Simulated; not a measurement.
# Relaxation around a Mg interstitial in BP

A Mg interstitial in BP, a crystal with space group F4̄3m: neutral, in a supercell of 55 atoms. The atoms were relaxed with r²SCAN.

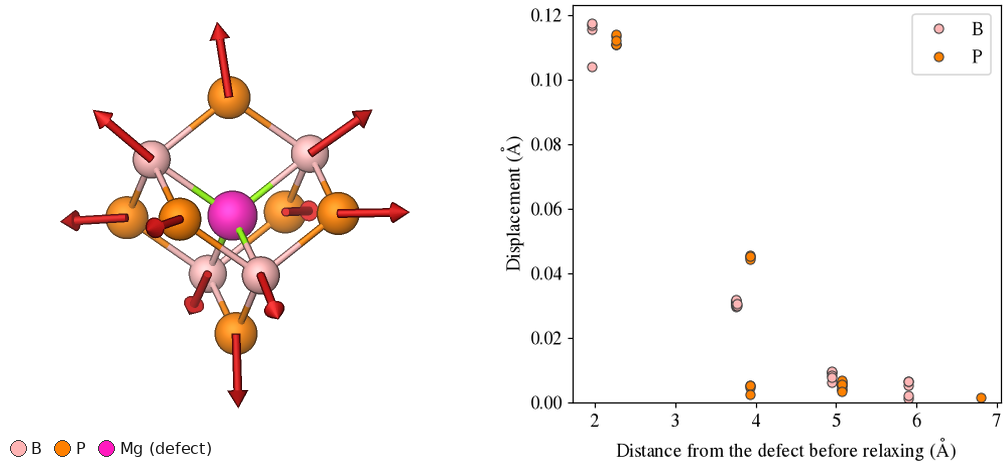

Left: the surroundings of the defect before relaxing, with arrows 13 times as long as the displacements. Right: how far each other atom moves.

The nearest neighbours of the Mg atom are four B. Their distance from it grows from 1.96 to 2.08 Å on average. The largest displacement of another atom is 0.12 Å; beyond 4.8 Å, half the shortest distance between a defect and its periodic image, no atom moves by more than 0.01 Å.

The run (relaxation of atoms, r2SCAN, MgB27P27, 55 atoms, k-mesh 2×2×2, cutoff 500 eV) took 3.3 min on 4 threads of Arm Neoverse V1, shared host.
